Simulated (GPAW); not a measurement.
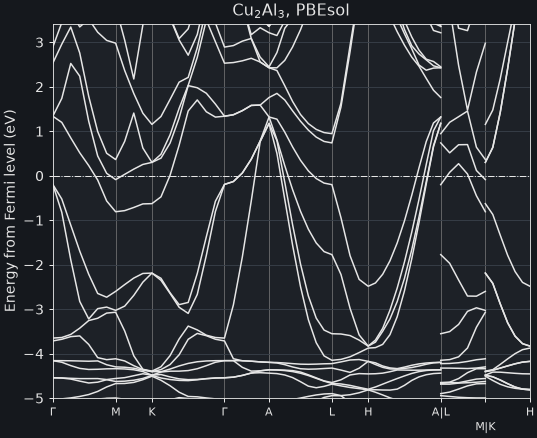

Band structure. Energies are counted from the Fermi level.

**Which Bravais lattice do the labels of the path belong to?**

A hexagonal (primitive) lattice: the path Γ–M–K–Γ–A–L–H–A|L–M|K–H runs through the special points of its Brillouin zone.

Input of the run:

```python
from ase import Atoms
from ase.dft.bandgap import bandgap
from ase.io import write
from ase.units import GPa
from gpaw import GPAW, PW, setup_paths

setup_paths.insert(0, '.')

atoms = Atoms(['Cu', 'Cu', 'Al', 'Al', 'Al'],
              cell=[[4.0919516368, 0.0, 0.0],
                    [-2.0459758184, 3.5437340685, 0.0],
                    [0.0, 0.0, 4.9927787]],
              scaled_positions=[[0.6666666667, 0.3333333333, 0.16048787],
                                [0.3333333333, 0.6666666667, 0.83951213],
                                [0.6666666667, 0.3333333333, 0.65007465],
                                [0.3333333333, 0.6666666667, 0.34992535],
                                [0.0, 0.0, 0.0]],
              pbc=True)

calc = GPAW(mode=PW(600),
            xc='PBEsol',
            kpts={'size': (6, 6, 5), 'gamma': True},
            occupations={'name': 'fermi-dirac', 'width': 0.05},
            nbands=32,
            convergence={'density': 1e-05, 'energy': 1e-05},
            maxiter=150,
            txt='gpaw.txt')
atoms.calc = calc
energy = atoms.get_potential_energy()
forces = atoms.get_forces()
stress = atoms.get_stress()
calc.write('gs.gpw')
write('result.traj', atoms)
print(f'Energy: {energy:.6f} eV')
print('Forces (eV/A):')
print(forces.round(4))
print('Stress (GPa):', (stress / GPa).round(3))
print('Fermi level:', round(calc.get_fermi_level(), 4), 'eV')
print(f'Gap: {bandgap(calc)[0]:.4f} eV, direct: {bandgap(calc, direct=True)[0]:.4f} eV')

path = atoms.cell.bandpath('GMKGALHA,LM,KH', npoints=60, eps=1e-4)
bs_calc = calc.fixed_density(kpts=path, symmetry='off', nbands=49,
                             convergence={'bands': 'CBM+6.0', 'eigenstates': 1e-6}, txt='bands.txt')
bs = bs_calc.band_structure()
bs.write('bs.json')
print(f'Gap on the path: {bandgap(bs_calc)[0]:.4f} eV')
```

System: Cu2Al3, space group P-3m1, 5 atoms in the cell.

GPAW 26.7.0; PBEsol, PAW data sets generated in the run's folder for this functional, no spin polarisation, no spin-orbit coupling, 6×6×5 k mesh, 600 eV cutoff, Fermi-Dirac smearing of 0.05 eV.

**Does this material conduct, going by its bands?**

A metal: bands cross the Fermi level along this path.

**Which levels at M lie nearest to the Fermi level?**

At M the nearest levels lie 0.09 eV below and 0.36 eV above the Fermi level.

**On which lines of the path do bands cross the Fermi level?**

Bands cross the Fermi level on Γ–M, M–K, K–Γ, Γ–A, A–L, H–A and L–M, and not on L–H and K–H.

The k mesh is thin for a metal, so its Fermi level is uncertain by some hundredths of an eV. The cell comes from a database of computed structures, and whether it is the stable form of this composition wasn't checked. Bands are joined in order of energy, so crossings between the computed points show as kinks or gaps.

The PBEsol band structure behind this (5 atoms in its input) took 2.1 min (wall time) on one thread of Arm Neoverse V1. The host was shared with other jobs, which can slow a run.
